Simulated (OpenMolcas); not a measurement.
**Ni³⁺: multiconfigurational calculation**

- system: Ni³⁺, among 4 point charges of −1.5 e at 1.61 Å, tetrahedron (Td), whose field is part of the energies.
- method: state-averaged CASSCF, active space 7 electrons in the shell 3d, basis ANO-RCC-VDZP, DKH2 scalar Hamiltonian, spin-orbit coupling by RASSI with atomic mean-field integrals (OpenMolcas)

**The input**
```
&GATEWAY
Coord
1

Ni 0.0 0.0 0.0
Basis=ANO-RCC-VDZP
Group=NoSym
NoMove
AngMom=0.0 0.0 0.0
AMFI
XField
4 Angstrom 0
0.929534 0.929534 0.929534 -1.500000
0.929534 -0.929534 -0.929534 -1.500000
-0.929534 0.929534 -0.929534 -1.500000
-0.929534 -0.929534 0.929534 -1.500000
&SEWARD
&RASSCF
FileOrb=start.orb
Symmetry=1
Spin=4
nActEl=7 0 0
Inactive=9
Ras2=5
CIRoot=10 10 1
SDav=10
CIMx=300
Iter=120 100
PrWF=0.3
OrbListing=Nothing
MaxOrb=0
>>> COPY $Project.JobIph JOB001
&RASSCF
FileOrb=start.orb
Symmetry=1
Spin=2
nActEl=7 0 0
Inactive=9
Ras2=5
CIRoot=40 40 1
SDav=40
CIMx=300
Iter=120 100
PrWF=0.3
OrbListing=Nothing
MaxOrb=0
>>> COPY $Project.JobIph JOB002
&RASSI
NrOfJobIphs=2 10 40
1 2 3 4 5 6 7 8 9 10
1 2 3 4 5 6 7 8 9 10 11 12 13 14 15 16 17 18 19 20 21 22 23 24 25 26 27
28 29 30 31 32 33 34 35 36 37 38 39 40
IphNames
JOB001
JOB002
EJob
SpinOrbit
DIPRint=1.0
SOCoupling=1000.0
Subsets=2
Property=9
'ANGMOM' 1 'ANGMOM' 2 'ANGMOM' 3 'MLTPL  1' 1 'MLTPL  1' 2 'MLTPL  1' 3
'AMFI' 1 'AMFI' 2 'AMFI' 3
SOProperty=3
'ANGMOM' 1 'ANGMOM' 2 'ANGMOM' 3
```

The file start.orb holds starting orbitals from an earlier step. A driver script formed the levels outside the program, from RASSI's spin-orbit matrix and the active-space energies, averaged over the components of each term or state.

Run as:
```bash
OMP_NUM_THREADS=1 MOLCAS_MEM=1689 MOLCAS_PROJECT=a pymolcas a.inp > a.log  # once for each step of the input, in one work folder
```

**Output (extracts)**
```
--- SEWARD ---
Basis set label: NI.ANO-RCC...5S4P2D1F.

      Electronic valence basis set:
      ------------------
      Associated Effective Charge  28.000000 au
      Associated Actual Charge     28.000000 au
      Nuclear Model: Point charge

      Shell  nPrim  nBasis  Cartesian Spherical Contaminant
         s      21       5        X
         p      15       4        X
         d      10       2                 X
         f       6       1                 X
                  Relativistic Douglas-Kroll-Hess integrals:
                    - DKH order of Hamiltonian: 2
                    - DKH order of Properties : 0
                  Atomic mean-field integrals
--- RASSCF ---
Wave function specifications:
      -----------------------------

      Number of closed shell electrons          18
      Number of electrons in active shells       7
      Max number of holes in RAS1 space          0
      Max nr of electrons in RAS3 space          0
      Number of inactive orbitals                9
      Number of active orbitals                  5
      Number of secondary orbitals              20
      Spin quantum number                      1.5
      State symmetry                             1
Orbital specifications:
      -----------------------

      Symmetry species                           1
                                                 a
      Frozen orbitals                            0
      Inactive orbitals                          9
      Active orbitals                            5
      RAS1 orbitals                              0
      RAS2 orbitals                              5
      RAS3 orbitals                              0
      Secondary orbitals                        20
      Deleted orbitals                           0
      Number of basis functions                 34
      Number of CSFs                            10
      Number of root(s) required                10
      Iter CI   SX   CI       RASSCF       Energy    max ROT     max BLB   max BLB  Level Ln srch  Step   QN
          iter iter root      energy       change     param      element    value   shift minimum  type update
 Nr of preliminary CI iterations:   1
      Total energies have been shifted. Add                -1000.00 au
        1   1    7    0  -522.46538013    0.00E+00  -1.60E-01*  11  24 1  6.26E-01*  0.00   0.00    SX    NO
        2   1    7    0  -522.76670306   -3.01E-01* -7.84E-02    9  22 1  4.26E-01*  0.12   0.00    SX    NO
        3   1    7    0  -522.81529405   -4.86E-02* -6.01E-02    9  22 1 -2.21E-01*  0.00   0.00    SX    NO
        4   1    7    0  -522.83258444   -1.73E-02*  4.63E-02    8  21 1  1.76E-01*  0.03   0.00    SX    NO
        5   1    7    0  -522.84044144   -7.86E-03* -1.87E-02    9  22 1 -1.37E-01*  0.00   0.56    LS   YES
        6   1    6    0  -522.85468951   -1.42E-02* -2.06E-03   10  23 1  9.91E-03*  0.00   1.10    QN   YES
        7   1    5    0  -522.85480486   -1.15E-04*  9.98E-05    9  22 1  6.88E-04*  0.00   0.97    QN   YES
        8   1    4    0  -522.85480509   -2.31E-07*  1.30E-05    9  22 1  5.84E-05   0.00   1.10    QN   YES
        9   1    4    0  -522.85480509   -4.16E-09   1.16E-06   13  21 1 -4.97E-06   0.00   1.07    QN   YES
      Convergence after  9 iterations
       10   1    4    0  -522.85480509   -3.87E-11   1.16E-06    8  21 1 -9.16E-07   0.00   1.07    QN   YES
      Natural orbitals and occupation numbers for root  1
      sym 1:   1.000000   1.000000   2.000000   1.000000   2.000000
      Natural orbitals and occupation numbers for root  2
      sym 1:   1.000812   1.000812   1.000000   1.999188   1.999188
      Natural orbitals and occupation numbers for root  3
      sym 1:   1.009339   1.990661   1.009339   1.000000   1.990661
::    RASSCF root number  1 Total energy:  -1522.89655488
::    RASSCF root number  2 Total energy:  -1522.88570880
::    RASSCF root number  3 Total energy:  -1522.88570880
::    RASSCF root number  4 Total energy:  -1522.88570880
::    RASSCF root number  5 Total energy:  -1522.87722074
::    RASSCF root number  6 Total energy:  -1522.87722074
::    RASSCF root number  7 Total energy:  -1522.87722074
::    RASSCF root number  8 Total energy:  -1522.78756914
::    RASSCF root number  9 Total energy:  -1522.78756914
::    RASSCF root number 10 Total energy:  -1522.78756914
--- RASSCF ---
Wave function specifications:
      -----------------------------

      Number of closed shell electrons          18
      Number of electrons in active shells       7
      Max number of holes in RAS1 space          0
      Max nr of electrons in RAS3 space          0
      Number of inactive orbitals                9
      Number of active orbitals                  5
      Number of secondary orbitals              20
      Spin quantum number                      0.5
      State symmetry                             1
Orbital specifications:
      -----------------------

      Symmetry species                           1
                                                 a
      Frozen orbitals                            0
      Inactive orbitals                          9
      Active orbitals                            5
      RAS1 orbitals                              0
      RAS2 orbitals                              5
      RAS3 orbitals                              0
      Secondary orbitals                        20
      Deleted orbitals                           0
      Number of basis functions                 34
      Number of CSFs                            40
      Number of root(s) required                40
      Iter CI   SX   CI       RASSCF       Energy    max ROT     max BLB   max BLB  Level Ln srch  Step   QN
          iter iter root      energy       change     param      element    value   shift minimum  type update
 Nr of preliminary CI iterations:   1
      Total energies have been shifted. Add                -1000.00 au
        1   1    6    0  -522.71603630    0.00E+00   6.31E-03   11  24 1 -1.81E-02*  0.00   0.00    SX    NO
        2   1    6    0  -522.71626495   -2.29E-04* -3.81E-03    8  22 1 -1.73E-02*  0.00   0.00    SX    NO
        3   1    6    0  -522.71632173   -5.68E-05* -3.38E-03    8  22 1  1.20E-02*  0.00   0.00    SX    NO
        4   1    6    0  -522.71635780   -3.61E-05* -2.78E-03    8  22 1 -1.03E-02*  0.00   0.00    SX    NO
        5   1    6    0  -522.71638322   -2.54E-05* -1.25E-03    8  22 1  8.51E-03*  0.00   0.55    LS   YES
        6   1    4    0  -522.71643951   -5.63E-05* -9.91E-06   11  24 1 -4.74E-05   0.00   1.01    QN   YES
        7   1    3    0  -522.71643951   -2.40E-09   3.96E-07    8  22 1 -3.22E-06   0.00   1.02    QN   YES
      Convergence after  7 iterations
        8   1    3    0  -522.71643951   -5.46E-12   3.96E-07    8  22 1 -5.47E-07   0.00   1.02    QN   YES
      Natural orbitals and occupation numbers for root  1
      sym 1:   1.210547   1.087067   1.741846   1.183189   1.777351
      Natural orbitals and occupation numbers for root  2
      sym 1:   1.109988   1.233469   1.777351   1.137346   1.741846
      Natural orbitals and occupation numbers for root  3
      sym 1:   1.268076   1.211493   1.766653   1.204828   1.548950
::    RASSCF root number  1 Total energy:  -1522.79109861
::    RASSCF root number  2 Total energy:  -1522.79109861
::    RASSCF root number  3 Total energy:  -1522.79001484
::    RASSCF root number  4 Total energy:  -1522.79001484
::    RASSCF root number  5 Total energy:  -1522.79001484
::    RASSCF root number  6 Total energy:  -1522.78882620
::    RASSCF root number  7 Total energy:  -1522.78597745
::    RASSCF root number  8 Total energy:  -1522.78597745
::    RASSCF root number  9 Total energy:  -1522.78597745
::    RASSCF root number 10 Total energy:  -1522.76078515
::    RASSCF root number 11 Total energy:  -1522.76078515
::    RASSCF root number 12 Total energy:  -1522.76078515
::    RASSCF root number 13 Total energy:  -1522.75837112
::    RASSCF root number 14 Total energy:  -1522.75837112
::    RASSCF root number 15 Total energy:  -1522.75837112
::    RASSCF root number 16 Total energy:  -1522.75316704
::    RASSCF root number 17 Total energy:  -1522.75316704
::    RASSCF root number 18 Total energy:  -1522.75224090
::    RASSCF root number 19 Total energy:  -1522.75224090
::    RASSCF root number 20 Total energy:  -1522.75224090
::    RASSCF root number 21 Total energy:  -1522.75081884
::    RASSCF root number 22 Total energy:  -1522.75081884
::    RASSCF root number 23 Total energy:  -1522.75081884
::    RASSCF root number 24 Total energy:  -1522.74278902
::    RASSCF root number 25 Total energy:  -1522.74278902
::    RASSCF root number 26 Total energy:  -1522.74278902
::    RASSCF root number 27 Total energy:  -1522.73865808
::    RASSCF root number 28 Total energy:  -1522.73865808
::    RASSCF root number 29 Total energy:  -1522.66203678
::    RASSCF root number 30 Total energy:  -1522.66041773
--- RASSI ---
SPIN-FREE ENERGIES:
  (Shifted by EMIN (a.u.) =      -1522.8965548835)

 SF State       Relative EMIN(au)   Rel lowest level(eV)    D:o, cm**(-1)      L_eff

     1             0.0000000000        0.0000000000              0.0000         3.0
     2             0.0108460829        0.2951369507           2380.4400         3.0
     3             0.0108460829        0.2951369507           2380.4400         3.0
     4             0.0108460829        0.2951369507           2380.4400         3.0
     5             0.0193341407        0.5261087707           4243.3534         3.0
     6             0.0193341407        0.5261087707           4243.3534         3.0
     7             0.0193341407        0.5261087707           4243.3534         3.0
    11             0.1054562730        2.8696113760          23144.9766         4.0
    12             0.1054562730        2.8696113760          23144.9766         4.0
    13             0.1065400405        2.8991021929          23382.8361         4.0
    14             0.1065400405        2.8991021929          23382.8361         4.0
    15             0.1065400405        2.8991021929          23382.8361         4.0
    16             0.1077286858        2.9314468792          23643.7136         4.0
     8             0.1089857403        2.9656530751          23919.6052         1.0
     9             0.1089857403        2.9656530751          23919.6052         1.0
    10             0.1089857403        2.9656530751          23919.6052         1.0
    17             0.1105774343        3.0089652735          24268.9416         4.0
    18             0.1105774343        3.0089652735          24268.9416         4.0
    19             0.1105774343        3.0089652735          24268.9416         4.0
    20             0.1357697287        3.6944825282          29798.0112         4.0
    21             0.1357697287        3.6944825282          29798.0112         4.0
    22             0.1357697287        3.6944825282          29798.0112         4.0
    23             0.1381837641        3.7601717774          30327.8307         4.8
    24             0.1381837641        3.7601717774          30327.8307         4.8
    25             0.1381837641        3.7601717774          30327.8307         4.8
    26             0.1433878478        3.9017821103          31469.9950         4.6
    27             0.1433878478        3.9017821103          31469.9950         4.6
    28             0.1443139801        3.9269834534          31673.2576         3.6
    29             0.1443139801        3.9269834534          31673.2576         3.6
    30             0.1443139801        3.9269834534          31673.2576         3.6
    31             0.1457360403        3.9656796828          31985.3637         4.6
    32             0.1457360403        3.9656796828          31985.3637         4.6
    33             0.1457360403        3.9656796828          31985.3637         4.6
    34             0.1537658609        4.1841822313          33747.7056         2.5
    35             0.1537658609        4.1841822313          33747.7056         2.5
    36             0.1537658609        4.1841822313          33747.7056         2.5
    37             0.1578968002        4.2965908180          34654.3420         2.8
    38             0.1578968002        4.2965908180          34654.3420         2.8
    39             0.2345181034        6.3815626923          51470.7743         3.0
    40             0.2361371552        6.4256193359          51826.1151         3.0
Eigenvalues of complex Hamiltonian:
   -----------------------------------
  (Shifted by EMIN (a.u.) =      -1522.8965548835)

 SO State       Relative EMIN(au)   Rel lowest level(eV)    D:o, cm**(-1)     J-value

     1            -0.0018939819        0.0000000000              0.0000         3.4
     2            -0.0018939819        0.0000000000              0.0000         3.3
     3            -0.0018939819        0.0000000000              0.0000         3.1
     4            -0.0018939819        0.0000000000              0.0000         3.2
     5             0.0076988125        0.2610332343           2105.3750         3.9
     6             0.0076988125        0.2610332343           2105.3750         3.9
     7             0.0076988125        0.2610332343           2105.3750         2.9
     8             0.0076988125        0.2610332343           2105.3750         2.9
     9             0.0090682354        0.2982971287           2405.9286         3.2
    10             0.0090682354        0.2982971287           2405.9286         3.2
    11             0.0115520599        0.3658854365           2951.0651         2.5
    12             0.0115520599        0.3658854365           2951.0651         2.5
    13             0.0115520599        0.3658854365           2951.0651         2.7
    14             0.0115520599        0.3658854365           2951.0651         2.7
    15             0.0118262694        0.3733470578           3011.2471         2.6
    16             0.0118262694        0.3733470578           3011.2471         2.6
    17             0.0153927005        0.4703945914           3793.9882         3.2
    18             0.0153927005        0.4703945914           3793.9882         3.2
    19             0.0188347693        0.5640580555           4549.4350         2.7
    20             0.0188347693        0.5640580555           4549.4350         2.6
    21             0.0188347693        0.5640580555           4549.4350         2.5
    22             0.0188347693        0.5640580555           4549.4350         2.6
    23             0.0221564515        0.6544456337           5278.4600         2.1
    24             0.0221564515        0.6544456337           5278.4600         2.1
    25             0.0234435375        0.6894690276           5560.9427         1.4
    26             0.0234435375        0.6894690276           5560.9427         1.8
    27             0.0234435375        0.6894690276           5560.9427         1.8
    28             0.0234435375        0.6894690276           5560.9427         1.4
    29             0.1031608425        2.8586874043          23056.8689         3.2
    30             0.1031608425        2.8586874043          23056.8689         3.9
    31             0.1031608425        2.8586874043          23056.8689         3.9
    32             0.1031608425        2.8586874043          23056.8689         3.2
    33             0.1033304234        2.8633019339          23094.0876         3.6
    34             0.1033304234        2.8633019339          23094.0876         3.6
    35             0.1069215473        2.9610213955          23882.2482         1.7
    36             0.1069215473        2.9610213955          23882.2482         1.7
    37             0.1069215473        2.9610213955          23882.2482         2.5
    38             0.1069215473        2.9610213955          23882.2482         2.5
    39             0.1069955371        2.9630347605          23898.4870         2.0
    40             0.1069955371        2.9630347605          23898.4870         2.0
    41             0.1076792216        2.9816387638          24048.5385         2.8
Weights of the five most important spin-orbit-free states for each spin-orbit state.

 SO State  Total energy (au)           Spin-free states, spin, and weights
 -------------------------------------------------------------------------------------------------------
    1        -0.001894       1 1.5  0.8772    2 1.5  0.0596    3 1.5  0.0326    4 1.5  0.0252    7 1.5  0.0012
    2        -0.001894       1 1.5  0.8772    3 1.5  0.0507    4 1.5  0.0389    2 1.5  0.0277    6 1.5  0.0011
    3        -0.001894       1 1.5  0.8772    4 1.5  0.0549    3 1.5  0.0408    2 1.5  0.0216    6 1.5  0.0012
    4        -0.001894       1 1.5  0.8772    2 1.5  0.0476    4 1.5  0.0374    3 1.5  0.0323    5 1.5  0.0011
    5         0.007699       4 1.5  0.5188    2 1.5  0.1900    3 1.5  0.1383    6 1.5  0.0565    5 1.5  0.0531
    6         0.007699       4 1.5  0.5204    2 1.5  0.1668    3 1.5  0.1599    6 1.5  0.0580    5 1.5  0.0536
    7         0.007699       3 1.5  0.4044    2 1.5  0.3990    7 1.5  0.0606    5 1.5  0.0472    4 1.5  0.0437
    8         0.007699       3 1.5  0.4268    2 1.5  0.3737    7 1.5  0.0613    4 1.5  0.0465    5 1.5  0.0446
    9         0.009068       2 1.5  0.2929    4 1.5  0.2929    3 1.5  0.2929    5 1.5  0.0398    7 1.5  0.0398
   10         0.009068       4 1.5  0.2929    2 1.5  0.2929    3 1.5  0.2929    7 1.5  0.0398    5 1.5  0.0398
   11         0.011552       4 1.5  0.4508    2 1.5  0.1567    3 1.5  0.1483    1 1.5  0.1149    6 1.5  0.0519
   12         0.011552       4 1.5  0.4601    3 1.5  0.1551    2 1.5  0.1406    1 1.5  0.1149    6 1.5  0.0530
```

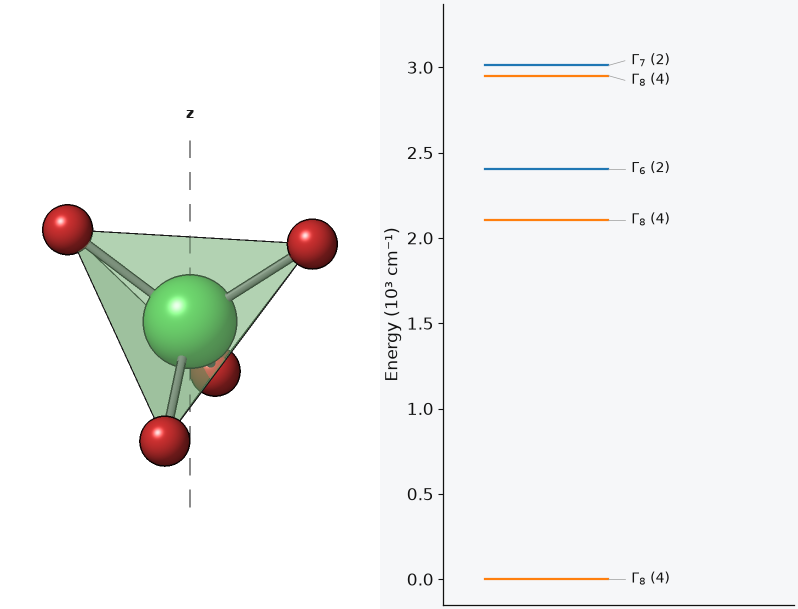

Fig. 1: Ni³⁺ (3d⁷) among 4 point charges of −1.5 e at 1.61 Å, arranged as: tetrahedron (Td), with its levels. Labels give the representation in O, Td, D4 or D3 as the site allows (double group for half-integer spin) where it could be assigned and, in brackets, the degeneracy; spin-free states, where drawn, share the zero of the spin-orbit levels. The ground level is Γ₈, 4-fold degenerate, 100 % from states of spin multiplicity 4. The next level lies at 2,110 cm⁻¹ (Γ₈).

**Key numbers**

| quantity | value |
| --- | --- |
| outcome | converged |
| energy of the lowest spin-free term | −1522.89655 hartree |
| energy of the lowest spin-orbit level | −1522.89845 hartree |
| largest spread among components of a term | 0.0 cm⁻¹ |
| hardware | 1 thread of AMD EPYC (Zen 5), 16 GiB of memory available, shared host |
| wall time | 5.5 s |

**Remarks**

Without dynamic correlation the splittings between terms come out too large, often by 20 to 50 %. Limits: point charges lack covalency, field too small at true ligand charges.
